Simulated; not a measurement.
**BH4 (doublet): from Hartree-Fock to the top rungs at distance B1–H4 along a hydrogen transfer = 1.412 Å, cc-pVDZ**

Aim: climb from Hartree-Fock through coupled cluster and multireference methods for BH4 (doublet) at one geometry and basis, and see what each rung misses.

Program: an electronic-structure code, Gaussian basis. Level of theory: cc-pVDZ, core rule «outside noble gas», up to 1 orbitals frozen. These are calculated values, not measurements.

To be run: UHF; CCSD(T) on ROHF; CCSD(T) on UHF; BCCD(T) on ROHF; CISD; CCSDT(Q) on ROHF; CCSDT(Q) on UHF; CCSDTQ on ROHF; CCSDTQ on UHF; CASSCF and MRCISD+Q, 3 electrons in 3 orbitals; CASSCF and NEVPT2, 3 electrons in 3 orbitals; CASSCF and MRCISD+Q, 7 electrons in 8 orbitals; CASSCF and NEVPT2, 7 electrons in 8 orbitals; Full CI.

4 further runs of the same task are left out: 4 for a known fault of the program.

**1. The geometry**

The geometry derives from fragments relaxed apart (PBE0/def2-TZVP) and kept rigid, so it is no stationary point. A hydrogen atom is moved between rigid fragments.

5 atoms, charge 0, spin multiplicity 2.

Atoms are counted from 1 here; the program's logs count them from 0.

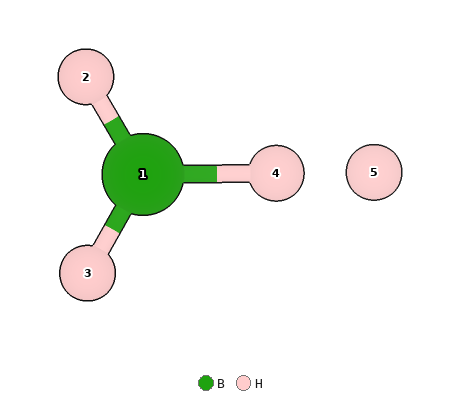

The structure; boron green, hydrogen pink; atoms are numbered from 1 in the order of the file.

Geometry (Å):

```xyz
5
charge 0, multiplicity 2
B    -0.1811    0.0000    0.0000
H    -0.7779    1.0336    0.0000
H    -0.7779   -1.0336    0.0000
H     1.2309    0.0000    0.0000
H     2.2679    0.0000    0.0000
```

In the tables R marks a restricted open-shell determinant and U an unrestricted one; 'pair' is the active space of 3 electrons in 3 orbitals; 'valence' is the active space of 7 electrons in 8 orbitals; energies count from the table's Hartree-Fock row.

**2. UHF**

File in.yaml:

```yaml
crystal:
  periodic: [false, false, false]
  atoms:
    - {symbol: B, position_ang: [-0.181146, 0.000000, 0.000000]}
    - {symbol: H, position_ang: [-0.777880, 1.033571, 0.000000]}
    - {symbol: H, position_ang: [-0.777880, -1.033571, 0.000000]}
    - {symbol: H, position_ang: [1.230854, 0.000000, 0.000000]}
    - {symbol: H, position_ang: [2.267854, 0.000000, 0.000000]}
basis:
  gaussian: {orbitals: cc-pVDZ}
magnetization: {spin_polarized: true, initial_magnetization: 1}
hamiltonian: {xc: hf}
output: {orbitals: {seedname: orbitals}}
```

Started as:

```sh
$ dft run in.yaml --threads 1 --pin off --events-out ev --progress --plain --max-ram 2816MiB --backend cpu
```

Log:

```text
Functional definition: HF
  name "HF"
  cite "Fock, Z. Phys. 61, 126 (1930) doi:10.1007/BF01340294"
  parent pbe
  exchange = exact_x
  correlation = 0
303 factors; integrals over basis functions are off by at most 1.1e-3 eV
mean field evaluation 1: about -729.8678 eV, gradient 8.2e0 eV
mean field evaluation 2: about -729.8676 eV, gradient 8.2e0 eV
mean field evaluation 4: about -730.7681 eV, gradient 1.2e0 eV
mean field evaluation 8: about -730.7998 eV, gradient 1.8e-4 eV
mean field -730.79968887 eV, -26.8563932122 hartree, gradient 9.3e-6 eV, S^2 0.777368; 0 other end points of the search recorded, 0 dependent functions left out
reference -730.79968887 eV, -26.8563932122 hartree; 5, 4 occupied and 29, 30 virtual orbitals, 303 factors
Total energy: -730.79968887 eV, -26.8563932122 hartree
```

It took 0.13 s on 1 thread of AMD EPYC 7R13, shared host.

From the report: ⟨S²⟩ of the determinant 0.777 (pure doublet: 0.75).

**3. CCSD(T) on ROHF**

in.yaml, as its differences from that of step 2:

```diff
@@ -10,4 +10,4 @@
   gaussian: {orbitals: cc-pVDZ}
-magnetization: {spin_polarized: true, initial_magnetization: 1}
-hamiltonian: {xc: hf}
-output: {orbitals: {seedname: orbitals}}
+magnetization: {spin_polarized: false, initial_magnetization: 1}
+correlation: {method: ccsd_t, electrons: outside_noble_gas}
+output: {forces: true}
```

Launched as before.

Log (excerpt; [...] marks lines left out):

```text
Functional definition: HF
  name "HF"
  cite "Fock, Z. Phys. 61, 126 (1930) doi:10.1007/BF01340294"
  parent pbe
[...]
303 factors; integrals over basis functions are off by at most 1.1e-3 eV
[...]
mean field -730.58942560 eV, -26.8486661796 hartree, gradient 1.9e-6 eV, S^2 0.750000; 1 other end points of the search recorded, 0 dependent functions left out
determinant -730.58942560 eV, -26.8486661796 hartree, with singles and doubles -734.28953646 eV, -26.9846427456 hartree
determinant -728.60788273 eV, -26.7758458223 hartree, with singles and doubles -732.65244147 eV, -26.9244806143 hartree
1 core orbitals not correlated: weight in the atoms' cores, before any rotation towards them, 1.000 or more for the frozen orbitals, at most 0.000 for the correlated occupied ones
reference -730.58942560 eV, -26.8486661796 hartree; 4, 3 occupied and 29, 30 virtual orbitals, 303 factors
second order -2.83393823 eV of doubles, -0.10329707 eV of singles
cycle   1  -3.70018626 eV  change   -7.5e-5 eV  update   1.8e-4
[...]
cycle   6  -3.70020838 eV  change   -5.1e-6 eV  update   1.2e-6
perturbative correction -0.05995709 eV, -0.0022033823 hartree
[...]
Total energy: -734.34959107 eV, -26.9868497118 hartree
Atom 0 at    -0.181146     0.000000     0.000000 Å, force     0.616813     0.000000     0.000000 eV/Å
Atom 1 at    -0.777880     1.033571     0.000000 Å, force    -0.026622     0.423260     0.000000 eV/Å
Atom 2 at    -0.777880    -1.033571     0.000000 Å, force    -0.026622    -0.423260    -0.000000 eV/Å
Atom 3 at     1.230854     0.000000     0.000000 Å, force    -0.838046    -0.000000    -0.000000 eV/Å
Atom 4 at     2.267854     0.000000     0.000000 Å, force     0.274478    -0.000000     0.000000 eV/Å
Dipole moment:    -0.179901    -0.000000    -0.000000 e Å
```

Wall time 1.2 s (1 thread of AMD EPYC 7R13, shared host).

From the report: correlation -3.7602 eV; T1 0.025; largest double amplitude 0.05.

**4. CCSD(T) on UHF**

in.yaml, as its differences from that of step 3:

```diff
@@ -10,3 +10,3 @@
   gaussian: {orbitals: cc-pVDZ}
-magnetization: {spin_polarized: false, initial_magnetization: 1}
+magnetization: {spin_polarized: true, initial_magnetization: 1}
 correlation: {method: ccsd_t, electrons: outside_noble_gas}
```

Same command.

Log (excerpt; [...] marks lines left out):

```text
Functional definition: HF
  name "HF"
  cite "Fock, Z. Phys. 61, 126 (1930) doi:10.1007/BF01340294"
  parent pbe
[...]
303 factors; integrals over basis functions are off by at most 1.1e-3 eV
[...]
mean field -730.79968887 eV, -26.8563932122 hartree, gradient 2.7e-6 eV, S^2 0.777368; 2 other end points of the search recorded, 0 dependent functions left out
determinant -730.79968887 eV, -26.8563932122 hartree, with singles and doubles -734.29353170 eV, -26.9847895678 hartree
determinant -728.72494225 eV, -26.7801476800 hartree, with singles and doubles -732.65429693 eV, -26.9245488013 hartree
1 core orbitals not correlated: weight in the atoms' cores, before any rotation towards them, 1.000 or more for the frozen orbitals, at most 0.000 for the correlated occupied ones
reference -730.79968887 eV, -26.8563932122 hartree; 4, 3 occupied and 29, 30 virtual orbitals, 303 factors
second order -2.71694277 eV of doubles, -0.00000000 eV of singles
cycle   1  -3.49394250 eV  change   -1.0e-4 eV  update   3.2e-4
[...]
cycle   7  -3.49405446 eV  change   -1.5e-6 eV  update   4.3e-7
perturbative correction -0.05576652 eV, -0.0020493819 hartree
[...]
Total energy: -734.34950985 eV, -26.9868467271 hartree
Atom 0 at    -0.181146     0.000000     0.000000 Å, force     0.618088    -0.000000    -0.000000 eV/Å
Atom 1 at    -0.777880     1.033571     0.000000 Å, force    -0.026340     0.422692     0.000000 eV/Å
Atom 2 at    -0.777880    -1.033571     0.000000 Å, force    -0.026340    -0.422692     0.000000 eV/Å
Atom 3 at     1.230854     0.000000     0.000000 Å, force    -0.842167     0.000000    -0.000000 eV/Å
Atom 4 at     2.267854     0.000000     0.000000 Å, force     0.276760     0.000000     0.000000 eV/Å
Dipole moment:    -0.179916     0.000000     0.000000 e Å
```

It took 0.98 s on 1 thread of AMD EPYC 7R13, shared host.

From the report: ⟨S²⟩ of the determinant 0.777 (pure doublet: 0.75); correlation -3.5498 eV; T1 0.013; largest double amplitude 0.05.

**5. BCCD(T) on ROHF**

in.yaml, as its differences from that of step 4:

```diff
@@ -10,4 +10,3 @@
   gaussian: {orbitals: cc-pVDZ}
-magnetization: {spin_polarized: true, initial_magnetization: 1}
-correlation: {method: ccsd_t, electrons: outside_noble_gas}
-output: {forces: true}
+magnetization: {spin_polarized: false, initial_magnetization: 1}
+correlation: {method: bccd_t, electrons: outside_noble_gas}
```

Launched as before.

Log (excerpt; [...] marks lines left out):

```text
Functional definition: HF
  name "HF"
  cite "Fock, Z. Phys. 61, 126 (1930) doi:10.1007/BF01340294"
  parent pbe
[...]
303 factors; integrals over basis functions are off by at most 1.1e-3 eV
[...]
mean field -730.58942560 eV, -26.8486661796 hartree, gradient 1.9e-6 eV, S^2 0.750000; 1 other end points of the search recorded, 0 dependent functions left out
determinant -730.58942560 eV, -26.8486661796 hartree, with singles and doubles -734.28953646 eV, -26.9846427456 hartree
determinant -728.60788273 eV, -26.7758458223 hartree, with singles and doubles -732.65244147 eV, -26.9244806143 hartree
1 core orbitals not correlated: weight in the atoms' cores, before any rotation towards them, 1.000 or more for the frozen orbitals, at most 0.000 for the correlated occupied ones
reference -730.58942560 eV, -26.8486661796 hartree; 4, 3 occupied and 29, 30 virtual orbitals, 303 factors
second order -2.83393823 eV of doubles, -0.10329707 eV of singles
cycle   1  -3.70530907 eV  change   -5.2e-3 eV  update   4.1e-3
[...]
cycle   8  -3.70232521 eV  change   -2.5e-6 eV  update   2.6e-6
perturbative correction -0.05787422 eV, -0.0021268383 hartree
Total energy: -734.34962503 eV, -26.9868509597 hartree
```

Run time: 1.5 s. Hardware: 1 thread of AMD EPYC 7R13, shared host.

From the report: correlation -3.7602 eV; largest double amplitude 0.05.

**6. CISD**

in.yaml, as its differences from that of step 5:

```diff
@@ -11,2 +11,2 @@
 magnetization: {spin_polarized: false, initial_magnetization: 1}
-correlation: {method: bccd_t, electrons: outside_noble_gas}
+correlation: {active_space: {ras: {orbitals: [3, 1, 29], electrons: 7, max_holes: 2, max_particles: 2}, fixed_orbitals: true}}
```

Same command.

Log:

```text
Functional definition: HF
  name "HF"
  cite "Fock, Z. Phys. 61, 126 (1930) doi:10.1007/BF01340294"
  parent pbe
  exchange = exact_x
  correlation = 0
303 factors; integrals over basis functions are off by at most 1.1e-3 eV
mean field evaluation 1: about -729.8473 eV, gradient 9.5e0 eV
mean field evaluation 2: about -729.8471 eV, gradient 9.5e0 eV
mean field evaluation 4: about -730.5548 eV, gradient 9.7e-1 eV
mean field evaluation 8: about -730.5894 eV, gradient 1.2e-2 eV
mean field -730.58942560 eV, -26.8486661796 hartree, gradient 1.9e-6 eV, S^2 0.750000; 0 other end points of the search recorded, 0 dependent functions left out
reference -730.58942560 eV, -26.8486661796 hartree; 5, 4 occupied and 29, 30 virtual orbitals, 303 factors
state -734.14660568 eV, -26.9793901363 hartree
Total energy: -734.14660568 eV, -26.9793901363 hartree
```

Wall time 0.55 s (1 thread of AMD EPYC 7R13, shared host).

From the report: 6,194 determinants.

**7. CCSDT(Q) on ROHF**

in.yaml, as its differences from that of step 6:

```diff
@@ -11,2 +11,2 @@
 magnetization: {spin_polarized: false, initial_magnetization: 1}
-correlation: {active_space: {ras: {orbitals: [3, 1, 29], electrons: 7, max_holes: 2, max_particles: 2}, fixed_orbitals: true}}
+correlation: {method: ccsdt_q, electrons: outside_noble_gas}
```

Same command.

Log (excerpt; [...] marks lines left out):

```text
Functional definition: HF
  name "HF"
  cite "Fock, Z. Phys. 61, 126 (1930) doi:10.1007/BF01340294"
  parent pbe
[...]
604 factors; integrals over basis functions are off by at most 1.7e-7 eV
[...]
mean field -730.58942796 eV, -26.8486662661 hartree, gradient 1.9e-6 eV, S^2 0.750000; 1 other end points of the search recorded, 0 dependent functions left out
determinant -730.58942796 eV, -26.8486662661 hartree, with singles and doubles -734.28952360 eV, -26.9846422730 hartree
determinant -728.60788594 eV, -26.7758459400 hartree, with singles and doubles -732.65243211 eV, -26.9244802703 hartree
1 core orbitals not correlated: weight in the atoms' cores, before any rotation towards them, 1.000 or more for the frozen orbitals, at most 0.000 for the correlated occupied ones
reference -730.58942796 eV, -26.8486662661 hartree; 4, 3 occupied and 29, 30 virtual orbitals, 604 factors
second order -2.83395552 eV of doubles, -0.10329693 eV of singles
cycle   1  -3.49069064 eV  change   -5.5e-1 eV  update   5.5e-2
[...]
cycle  13  -3.77466442 eV  change   -7.4e-8 eV  update   4.9e-7
perturbative correction -0.00161313 eV, -0.0000592816 hartree
Total energy: -734.36570551 eV, -26.9874419064 hartree
```

It took 4.5 s on 1 thread of AMD EPYC 7R13, shared host.

From the report: correlation -3.7763 eV; T1 0.025; largest double amplitude 0.05.

**8. CCSDT(Q) on UHF**

in.yaml, as its differences from that of step 7:

```diff
@@ -10,3 +10,3 @@
   gaussian: {orbitals: cc-pVDZ}
-magnetization: {spin_polarized: false, initial_magnetization: 1}
+magnetization: {spin_polarized: true, initial_magnetization: 1}
 correlation: {method: ccsdt_q, electrons: outside_noble_gas}
```

The command is unchanged.

Log (excerpt; [...] marks lines left out):

```text
Functional definition: HF
  name "HF"
  cite "Fock, Z. Phys. 61, 126 (1930) doi:10.1007/BF01340294"
  parent pbe
[...]
604 factors; integrals over basis functions are off by at most 1.7e-7 eV
[...]
mean field -730.79969091 eV, -26.8563932871 hartree, gradient 2.7e-6 eV, S^2 0.777368; 2 other end points of the search recorded, 0 dependent functions left out
determinant -730.79969091 eV, -26.8563932871 hartree, with singles and doubles -734.29351905 eV, -26.9847891032 hartree
determinant -728.72494567 eV, -26.7801478058 hartree, with singles and doubles -732.65428737 eV, -26.9245484500 hartree
1 core orbitals not correlated: weight in the atoms' cores, before any rotation towards them, 1.000 or more for the frozen orbitals, at most 0.000 for the correlated occupied ones
reference -730.79969091 eV, -26.8563932871 hartree; 4, 3 occupied and 29, 30 virtual orbitals, 604 factors
second order -2.71695981 eV of doubles, -0.00000000 eV of singles
cycle   1  -3.26467057 eV  change   -5.5e-1 eV  update   5.5e-2
[...]
cycle  14  -3.56461743 eV  change    5.8e-7 eV  update   2.3e-7
perturbative correction -0.00149286 eV, -0.0000548616 hartree
Total energy: -734.36580120 eV, -26.9874454232 hartree
```

Wall time 4.4 s (1 thread of AMD EPYC 7R13, shared host).

From the report: ⟨S²⟩ of the determinant 0.777 (pure doublet: 0.75); correlation -3.5661 eV; T1 0.014; largest double amplitude 0.05.

**9. CCSDTQ on ROHF**

in.yaml, as its differences from that of step 8:

```diff
@@ -10,3 +10,3 @@
   gaussian: {orbitals: cc-pVDZ}
-magnetization: {spin_polarized: true, initial_magnetization: 1}
-correlation: {method: ccsdt_q, electrons: outside_noble_gas}
+magnetization: {spin_polarized: false, initial_magnetization: 1}
+correlation: {method: ccsdtq, electrons: outside_noble_gas}
```

Started as:

```sh
$ dft run in.yaml --threads 2 --pin off --events-out ev --progress --plain --max-ram 16896MiB --backend cuda --devices 0, --max-vram 18GiB
```

Log (excerpt; [...] marks lines left out):

```text
Functional definition: HF
  name "HF"
  cite "Fock, Z. Phys. 61, 126 (1930) doi:10.1007/BF01340294"
  parent pbe
[...]
604 factors; integrals over basis functions are off by at most 1.7e-7 eV
[...]
mean field -730.58942796 eV, -26.8486662661 hartree, gradient 1.9e-6 eV, S^2 0.750000; 1 other end points of the search recorded, 0 dependent functions left out
determinant -730.58942796 eV, -26.8486662661 hartree, with singles and doubles -734.28952331 eV, -26.9846422623 hartree
determinant -728.60788594 eV, -26.7758459400 hartree, with singles and doubles -732.65243203 eV, -26.9244802673 hartree
1 core orbitals not correlated: weight in the atoms' cores, before any rotation towards them, 1.000 or more for the frozen orbitals, at most 0.000 for the correlated occupied ones
reference -730.58942796 eV, -26.8486662661 hartree; 4, 3 occupied and 29, 30 virtual orbitals, 604 factors
second order -2.83395552 eV of doubles, -0.10329693 eV of singles
cycle   1  -3.49069181 eV  change   -5.5e-1 eV  update   5.5e-2
[...]
cycle  14  -3.77664196 eV  change    3.7e-7 eV  update   3.8e-7
Total energy: -734.36606992 eV, -26.9874552984 hartree
```

Wall time 9 s (1 × H100 (card shared with other runs) with 2 threads of AMD EPYC 7R13, shared host); peak host memory 0.84 GiB.

From the report: correlation -3.7766 eV; T1 0.025; largest double amplitude 0.05.

**10. CCSDTQ on UHF**

in.yaml, as its differences from that of step 9:

```diff
@@ -10,3 +10,3 @@
   gaussian: {orbitals: cc-pVDZ}
-magnetization: {spin_polarized: false, initial_magnetization: 1}
+magnetization: {spin_polarized: true, initial_magnetization: 1}
 correlation: {method: ccsdtq, electrons: outside_noble_gas}
```

Same command.

Log (excerpt; [...] marks lines left out):

```text
Functional definition: HF
  name "HF"
  cite "Fock, Z. Phys. 61, 126 (1930) doi:10.1007/BF01340294"
  parent pbe
[...]
604 factors; integrals over basis functions are off by at most 1.7e-7 eV
[...]
mean field -730.79969091 eV, -26.8563932871 hartree, gradient 2.7e-6 eV, S^2 0.777368; 2 other end points of the search recorded, 0 dependent functions left out
determinant -730.79969091 eV, -26.8563932871 hartree, with singles and doubles -734.29351859 eV, -26.9847890862 hartree
determinant -728.72494567 eV, -26.7801478058 hartree, with singles and doubles -732.65428705 eV, -26.9245484381 hartree
1 core orbitals not correlated: weight in the atoms' cores, before any rotation towards them, 1.000 or more for the frozen orbitals, at most 0.000 for the correlated occupied ones
reference -730.79969091 eV, -26.8563932871 hartree; 4, 3 occupied and 29, 30 virtual orbitals, 604 factors
second order -2.71695981 eV of doubles, -0.00000000 eV of singles
cycle   1  -3.26467167 eV  change   -5.5e-1 eV  update   5.5e-2
[...]
cycle  15  -3.56644242 eV  change    3.9e-7 eV  update   2.5e-7
Total energy: -734.36613333 eV, -26.9874576286 hartree
```

Run time: 9.5 s. Hardware: 1 × H100 (card shared with other runs) with 2 threads of AMD EPYC 7R13, shared host; peak host memory 0.85 GiB.

From the report: ⟨S²⟩ of the determinant 0.777 (pure doublet: 0.75); correlation -3.5664 eV; T1 0.014; largest double amplitude 0.05.

**11. CASSCF and MRCISD+Q, 3 electrons in 3 orbitals**

in.yaml, as its differences from that of step 10:

```diff
@@ -10,3 +10,3 @@
   gaussian: {orbitals: cc-pVDZ}
-magnetization: {spin_polarized: true, initial_magnetization: 1}
-correlation: {method: ccsdtq, electrons: outside_noble_gas}
+magnetization: {spin_polarized: false, initial_magnetization: 1}
+correlation: {method: fic_mrcisd_q, electrons: outside_noble_gas, active_space: {window: {electrons: 3, orbitals: 3}}}
```

Started as:

```sh
$ dft run in.yaml --threads 1 --pin off --events-out ev --progress --plain --max-ram 2816MiB --backend cpu
```

Log (excerpt; [...] marks lines left out):

```text
Functional definition: HF
  name "HF"
  cite "Fock, Z. Phys. 61, 126 (1930) doi:10.1007/BF01340294"
  parent pbe
[...]
303 factors; integrals over basis functions are off by at most 1.1e-3 eV
[...]
mean field -730.58942560 eV, -26.8486661796 hartree, gradient 1.9e-6 eV, S^2 0.750000; 0 other end points of the search recorded, 0 dependent functions left out
reference -730.58942560 eV, -26.8486661796 hartree; 5, 4 occupied and 29, 30 virtual orbitals, 303 factors
state -731.22888157 eV, -26.8721657529 hartree
contracted CI cycle   1: correlation 0.00000000 eV, 0.0000000000 hartree, residual 1.38e1 eV
contracted CI cycle   2: correlation -2.89433468 eV, -0.1063648375 hartree, residual 2.21e0 eV
contracted CI cycle   3: correlation -2.97106622 eV, -0.1091846698 hartree, residual 5.08e-1 eV
contracted CI cycle   4: correlation -2.97541919 eV, -0.1093446386 hartree, residual 1.35e-1 eV
[...]
contracted CI cycle   4: correlation -3.21998065 eV, -0.1183321063 hartree, residual 2.02e-1 eV
contracted CI cycle   5: correlation -3.22083019 eV, -0.1183633262 hartree, residual 7.35e-2 eV
contracted CI cycle   6: correlation -3.22094986 eV, -0.1183677240 hartree, residual 3.13e-2 eV
contracted CI cycle   7: correlation -3.22096729 eV, -0.1183683647 hartree, residual 1.11e-2 eV
contracted CI cycle   8: correlation -3.22096925 eV, -0.1183684367 hartree, residual 3.63e-3 eV
contracted CI cycle   9: correlation -3.22096947 eV, -0.1183684448 hartree, residual 1.15e-3 eV
state -730.94886502 eV, -26.8618753347 hartree; corrected -734.38279042 eV, -26.9880697652 hartree
state -730.94886502 eV, -26.8618753347 hartree; corrected -734.38279042 eV, -26.9880697652 hartree
the orbitals are reached from a further start. From the first start the search ends at -731.22888098 eV, -26.8721657312 hartree
WARN: the results are in doubt because another end's mean lies 0.280 eV lower, and its corrected mean 0.012 eV higher
Total energy: -734.38279042 eV, -26.9880697652 hartree
In doubt: another end's mean lies 0.280 eV lower, and its corrected mean 0.012 eV higher
```

Run time: 1.1 s. Hardware: 1 thread of AMD EPYC 7R13, shared host.

From the report: 9 determinants; active occupations 1.98, 1.00, 0.02. The program marks this result as in doubt; its last lines say why.

(Part 1 of 2 ends here.)
